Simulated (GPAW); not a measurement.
BaAlSiH (P3m1), treated twice.

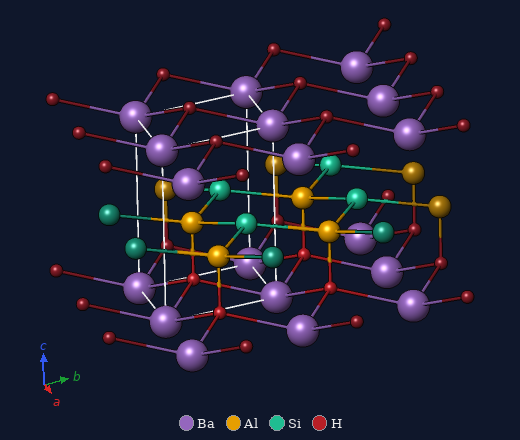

The structure (barium purple, aluminium orange, silicon teal, hydrogen red). 2×2×1 cells are drawn. Some periodic images of atoms are drawn too.

```cif
data_structure
_symmetry_space_group_name_H-M 'P 1'
_symmetry_Int_Tables_number 1
_cell_length_a 4.3342
_cell_length_b 4.3342
_cell_length_c 5.2626
_cell_angle_alpha 90.000
_cell_angle_beta 90.000
_cell_angle_gamma 120.000
_cell_volume 85.62
loop_
_atom_site_label
_atom_site_type_symbol
_atom_site_fract_x
_atom_site_fract_y
_atom_site_fract_z
_atom_site_occupancy
Ba1 Ba 0.00000 0.00000 0.00044 1
Al2 Al 0.66667 0.33333 0.46525 1
Si3 Si 0.33333 0.66667 0.54231 1
H4 H 0.66667 0.33333 0.13491 1
```

The cell and positions are those that the Materials Project relaxed with its own functionals (PBE, PBE+U or r2SCAN), kept fixed. Spin-orbit coupling is left out unless a run names it.

The first (GPAW, G0W0 on LDA, PAW, 3×3×2 mesh, 182 bands, screening to 96 eV, Godby-Needs plasmon pole) moved the gap on the mesh from 1.07 eV to 1.52 eV.

What gap does the second give (GPAW, G0W0 on LDA, extrapolated in the cutoff, PAW, 3×3×2 mesh, screening to 160 eV, Godby-Needs plasmon pole)?

1.58 eV, that is +0.06 eV from the first. 

These stock PAW sets were not made for GW.

In the G0W0, extrapolated in the cutoff run levels were corrected at 3 k points alone, so a gap called «on the mesh» is the least over those, and an edge elsewhere would be missed.

Measured cost of this study's runs, whether or not they are used above (GPAW, LDA, BaAlSiH, 4 atoms, cutoff 600 eV), all on 4 MPI ranks of Arm Neoverse V1, shared host:

| run | k-mesh | bands | screening cutoff | frequencies | wall time |
| --- | --- | --- | --- | --- | --- |
| SCF | 6×6×4 | – | – | – | 8.4 s |
| states at fixed density | 3×3×2 | 403 | – | – | 51 s |
| G0W0 | 3×3×2 | 182 | 96 eV | plasmon pole | 30 s |
| G0W0 | 3×3×2 | – | 160 eV | plasmon pole | 4.2 min |

Each time is that of one step. Some steps read the files of earlier runs, which need not all be listed here.

[Paths, hosts, dates, memory and timing lines, banners, echoed tables and standing remarks are left out of the program output.]

[Logs are printed without paths, hosts, clocks, repeated set-up lines and the standing remarks that a program may print on its own settings, such as how far it seeks lower states.]

[Runs of the session that timed out or met a known fault of the program may be left out.]

[Hosts, paths, dates, database ids (printed as entryN), source tags and the programs' standing remarks are cut or masked in the printed files.]
